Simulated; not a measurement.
# H2Cl (doublet): correlated methods under varied settings at distance Cl1–H2 along a hydrogen transfer = 1.279 Å

What do other methods and options give for H2Cl (doublet) at this geometry, and how long do they take?

Method: the settings change from run to run; program: unnamed code, Gaussian basis.

5 further runs of the same task are left out: 1 for a mislabelled method, 3 that didn't finish, 1 set aside as unsound or not needed.

### 1 What is computed

The geometry derives from fragments relaxed apart (PBE0/def2-TZVP) and kept rigid, so it is no stationary point. A hydrogen atom is moved between rigid fragments.

3 atoms, charge 0, spin multiplicity 2.

Atoms are counted from 1 here; the program's logs count them from 0.

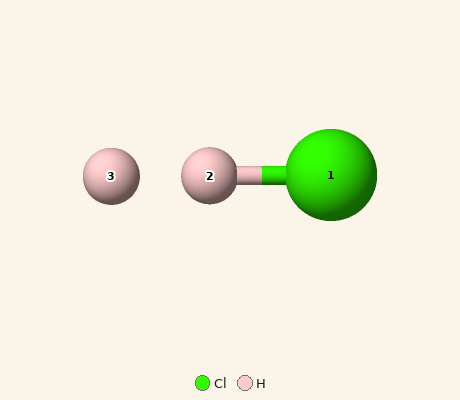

The geometry (chlorine green, hydrogen pink); atoms are numbered from 1 in the order of the file.

Geometry (Å):

```
atom   x (Å)   y (Å)    z (Å)
 Cl1  0.0000  0.0000  -1.1976
  H2  0.0000  0.0000   0.0812
  H3  0.0000  0.0000   1.1164
```

### 2 MP2 on UHF/aug-cc-pVDZ

The input, in.yaml:

```yaml
crystal:
  periodic: [false, false, false]
  atoms:
    - {symbol: Cl, position_ang: [0.000000, 0.000000, -1.197600]}
    - {symbol: H, position_ang: [0.000000, 0.000000, 0.081200]}
    - {symbol: H, position_ang: [0.000000, 0.000000, 1.116400]}
basis:
  gaussian: {orbitals: aug-cc-pVDZ}
magnetization: {spin_polarized: true, initial_magnetization: 1}
correlation: {method: mp2, electrons: valence}
output: {forces: true}
```

Run with:

```
> dft run in.yaml --threads 1 --pin off --events-out ev --progress --plain --max-ram 2393MiB
```

The log of the run:

```text
Functional definition: HF
  name "HF"
  cite "Fock, Z. Phys. 61, 126 (1930) doi:10.1007/BF01340294"
  parent pbe
  exchange = exact_x
  correlation = 0
436 factors; integrals over basis functions are off by at most 7.8e-4 eV
mean field evaluation 1: about -12531.8284 eV, gradient 8.3e0 eV
mean field evaluation 2: about -12531.8293 eV, gradient 8.3e0 eV
mean field evaluation 4: about -12532.6232 eV, gradient 1.6e0 eV
mean field evaluation 8: about -12532.6652 eV, gradient 1.2e-3 eV
mean field -12532.66522446 eV, -460.5669520532 hartree, gradient 2.9e-6 eV, S^2 0.764860; 0 other end points of the search recorded, 0 dependent functions left out
5 core orbitals not correlated: weight in the atoms' cores, before any rotation towards them, 1.000 or more for the frozen orbitals, at most 0.000 for the correlated occupied ones
reference -12532.66522446 eV, -460.5669520532 hartree; 5, 4 occupied and 35, 36 virtual orbitals, 436 factors
second order -4.54660657 eV of doubles, -0.00000000 eV of singles
the calculation of the forces begins
Total energy: -12537.21183103 eV, -460.7340367629 hartree
Atom 0 at     0.000000     0.000000    -1.197600 Å, force    -0.000000     0.000000    -2.648928 eV/Å
Atom 1 at     0.000000     0.000000     0.081200 Å, force    -0.000000    -0.000000     1.221868 eV/Å
Atom 2 at     0.000000     0.000000     1.116400 Å, force     0.000000    -0.000000     1.427060 eV/Å
Dipole moment:    -0.000000     0.000000     0.284297 e Å
```

Run time: 0.48 s. Hardware: 1 thread of Arm Neoverse V1, shared host.

From the report: ⟨S²⟩ of the determinant 0.765 (pure doublet: 0.75).

### 3 CCSD on ROHF/6-31G

The input, in.yaml:

```yaml
crystal:
  periodic: [false, false, false]
  atoms:
    - {symbol: Cl, position_ang: [0.000000, 0.000000, -1.197600]}
    - {symbol: H, position_ang: [0.000000, 0.000000, 0.081200]}
    - {symbol: H, position_ang: [0.000000, 0.000000, 1.116400]}
basis:
  gaussian: {orbitals: 6-31G}
magnetization: {spin_polarized: false, initial_magnetization: 1}
correlation: {method: ccsd, electrons: outside_noble_gas}
scf: {omitted_lower_state_checks: [cluster_reference]}
output: {forces: true}
```

Launched as before.

The log of the run:

```text
Functional definition: HF
  name "HF"
  cite "Fock, Z. Phys. 61, 126 (1930) doi:10.1007/BF01340294"
  parent pbe
  exchange = exact_x
  correlation = 0
these checks for a lower state are left out or cut short: cluster_reference
204 factors; integrals over basis functions are off by at most 5.6e-4 eV
mean field evaluation 1: about -12530.3797 eV, gradient 1.1e1 eV
mean field evaluation 2: about -12530.3813 eV, gradient 1.1e1 eV
mean field evaluation 4: about -12531.0463 eV, gradient 1.5e0 eV
mean field evaluation 8: about -12531.0754 eV, gradient 5.5e-5 eV
mean field -12531.07537264 eV, -460.5085260766 hartree, gradient 7.2e-7 eV, S^2 0.750000; 0 other end points of the search recorded, 0 dependent functions left out
5 core orbitals not correlated: weight in the atoms' cores, before any rotation towards them, 1.000 or more for the frozen orbitals, at most 0.000 for the correlated occupied ones
reference -12531.07537264 eV, -460.5085260766 hartree; 5, 4 occupied and 7, 8 virtual orbitals, 204 factors
second order -1.39459129 eV of doubles, -0.06154802 eV of singles
cycle   1  -1.66028094 eV  change   -2.0e-1 eV  update   3.9e-2
cycle   2  -1.75091617 eV  change   -9.1e-2 eV  update   1.7e-2
cycle   3  -1.76452828 eV  change   -1.4e-2 eV  update   7.1e-3
cycle   4  -1.76440491 eV  change    1.2e-4 eV  update   2.5e-3
cycle   5  -1.76447100 eV  change   -6.6e-5 eV  update   7.3e-4
cycle   6  -1.76451429 eV  change   -4.3e-5 eV  update   1.2e-4
cycle   7  -1.76455277 eV  change   -3.8e-5 eV  update   3.1e-5
cycle   8  -1.76456547 eV  change   -1.3e-5 eV  update   1.1e-5
cycle   9  -1.76456402 eV  change    1.5e-6 eV  update   2.6e-6
the calculation of the forces begins
Total energy: -12532.83993666 eV, -460.5733726081 hartree
Atom 0 at     0.000000     0.000000    -1.197600 Å, force     0.000000     0.000000    -4.051922 eV/Å
Atom 1 at     0.000000     0.000000     0.081200 Å, force     0.000000     0.000000     2.826101 eV/Å
Atom 2 at     0.000000     0.000000     1.116400 Å, force     0.000000    -0.000000     1.225822 eV/Å
Dipole moment:     0.000000    -0.000000     0.355109 e Å
Checks for a lower state left out: cluster_reference
```

It took 0.24 s on 1 thread of Arm Neoverse V1, shared host.

From the report: correlation -1.7646 eV; T1 0.020; largest double amplitude 0.07.

### 4 BCCD(T) on ROHF/6-31G

Edit in.yaml of step 3 so:

```diff
@@ -9,4 +9,3 @@
 magnetization: {spin_polarized: false, initial_magnetization: 1}
-correlation: {method: ccsd, electrons: outside_noble_gas}
-scf: {omitted_lower_state_checks: [cluster_reference]}
-output: {forces: true}
+correlation: {method: bccd_t, electrons: outside_noble_gas}
+accuracy: high
```

Same command.

The log of the run:

```text
Functional definition: HF
  name "HF"
  cite "Fock, Z. Phys. 61, 126 (1930) doi:10.1007/BF01340294"
  parent pbe
  exchange = exact_x
  correlation = 0
325 factors; integrals over basis functions are off by at most 4.2e-9 eV
mean field evaluation 1: about -12530.3678 eV, gradient 1.1e1 eV
mean field evaluation 2: about -12530.3793 eV, gradient 1.1e1 eV
mean field evaluation 4: about -12531.0462 eV, gradient 1.5e0 eV
mean field evaluation 8: about -12531.0754 eV, gradient 9.2e-2 eV
mean field evaluation 16: about -12530.9544 eV, gradient 3.0e0 eV
mean field evaluation 32: about -12527.7152 eV, gradient 2.1e-4 eV
mean field -12531.07545778 eV, -460.5085292053 hartree, gradient 7.4e-8 eV, S^2 0.750000; 1 other end points of the search recorded, 0 dependent functions left out
mean field evaluation 64: about -12531.2017 eV, gradient 1.7e-4 eV
determinant -12531.07545778 eV, -460.5085292053 hartree, with singles and doubles -12532.83991679 eV, -460.5733718779 hartree
determinant -12527.71521681 eV, -460.3850426274 hartree, with singles and doubles -12529.25242065 eV, -460.4415338266 hartree
5 core orbitals not correlated: weight in the atoms' cores, before any rotation towards them, 1.000 or more for the frozen orbitals, at most 0.000 for the correlated occupied ones
reference -12531.07545778 eV, -460.5085292053 hartree; 5, 4 occupied and 7, 8 virtual orbitals, 325 factors
second order -1.39461702 eV of doubles, -0.06154823 eV of singles
cycle   1  -1.76655907 eV  change   -2.1e-3 eV  update   6.5e-3
cycle   2  -1.76317415 eV  change    3.4e-3 eV  update   2.1e-3
cycle   3  -1.76183929 eV  change    1.3e-3 eV  update   1.1e-3
cycle   4  -1.76190387 eV  change   -6.5e-5 eV  update   2.4e-4
cycle   5  -1.76196914 eV  change   -6.5e-5 eV  update   8.3e-5
cycle   6  -1.76199612 eV  change   -2.7e-5 eV  update   3.6e-5
cycle   7  -1.76201405 eV  change   -1.8e-5 eV  update   9.4e-6
cycle   8  -1.76201753 eV  change   -3.5e-6 eV  update   2.3e-6
cycle   9  -1.76201794 eV  change   -4.1e-7 eV  update   5.9e-7
cycle  10  -1.76201794 eV  change  -1.7e-10 eV  update   1.4e-7
cycle  11  -1.76201793 eV  change    1.3e-8 eV  update   3.9e-8
cycle  12  -1.76201791 eV  change    1.6e-8 eV  update   1.3e-8
cycle  13  -1.76201773 eV  change    1.8e-7 eV  update   3.9e-8
cycle  14  -1.76201770 eV  change    3.0e-8 eV  update   1.1e-8
cycle  15  -1.76201769 eV  change    4.2e-9 eV  update   2.5e-9
cycle  16  -1.76201769 eV  change   5.4e-11 eV  update  8.0e-10
perturbative correction -0.01800062 eV, -0.0006615107 hartree
Total energy: -12532.85547609 eV, -460.5739436719 hartree
```

It took 0.57 s on 1 thread of Arm Neoverse V1, shared host.

From the report: correlation -1.7800 eV; largest double amplitude 0.07.

### 5 HF/def2-SVP

Edit in.yaml of step 4 so:

```diff
@@ -7,5 +7,5 @@
 basis:
-  gaussian: {orbitals: 6-31G}
+  gaussian: {orbitals: def2-SVP}
 magnetization: {spin_polarized: false, initial_magnetization: 1}
-correlation: {method: bccd_t, electrons: outside_noble_gas}
-accuracy: high
+hamiltonian: {xc: hf}
+output: {forces: true, orbitals: {seedname: orbitals}}
```

Launched as before.

The log of the run:

```text
Functional definition: HF
  name "HF"
  cite "Fock, Z. Phys. 61, 126 (1930) doi:10.1007/BF01340294"
  parent pbe
  exchange = exact_x
  correlation = 0
266 factors; integrals over basis functions are off by at most 8.8e-4 eV
mean field evaluation 1: about -12527.6278 eV, gradient 1.0e1 eV
mean field evaluation 2: about -12527.6407 eV, gradient 1.0e1 eV
mean field evaluation 4: about -12528.2866 eV, gradient 1.6e0 eV
mean field evaluation 8: about -12528.3260 eV, gradient 1.1e-1 eV
mean field evaluation 16: about -12528.3262 eV, gradient 1.3e-5 eV
mean field -12528.32615857 eV, -460.4074943231 hartree, gradient 1.3e-5 eV, S^2 0.750000; 0 other end points of the search recorded, 0 dependent functions left out
the calculation of the forces begins
reference -12528.32615857 eV, -460.4074943231 hartree; 10, 9 occupied and 18, 19 virtual orbitals, 266 factors
Total energy: -12528.32615857 eV, -460.4074943231 hartree
Atom 0 at     0.000000     0.000000    -1.197600 Å, force     0.000000    -0.000000    -1.877911 eV/Å
Atom 1 at     0.000000     0.000000     0.081200 Å, force     0.000000     0.000000    -0.275007 eV/Å
Atom 2 at     0.000000     0.000000     1.116400 Å, force    -0.000000    -0.000000     2.152918 eV/Å
Dipole moment:     0.000000    -0.000000     0.336675 e Å
```

Wall time 0.12 s (1 thread of Arm Neoverse V1, shared host).

### 6 The runs in one table

Where basis and cores are those of an earlier FCI/6-31G run (-12532.8598 eV), and the state is the same kind, the miss against it is given.

```
                 level         correlated  functions  energy (eV)  from FCI (meV)    time
MP2 on UHF/aug-cc-pVDZ            valence         45  -12537.2118                  0.48 s
    CCSD on ROHF/6-31G  outside noble gas         17  -12532.8399            19.8  0.24 s
 BCCD(T) on ROHF/6-31G  outside noble gas         17  -12532.8555             4.3  0.57 s
           HF/def2-SVP                            28  -12528.3262                  0.12 s
```

### 7 Summary of results

| quantity | value |
| --- | --- |
| runs | 4 |
| quickest | HF/def2-SVP, 0.12 s |
| slowest | BCCD(T) on ROHF/6-31G, 0.57 s |

**Reading.** Total energies in different bases, with other cores or another treatment of relativity can't be set against each other. BCCD(T) on ROHF/6-31G took 5 times as long as HF/def2-SVP; the jobs differ in more than the method. Among the correlated runs with a miss given, it spans +4 to +20 meV.
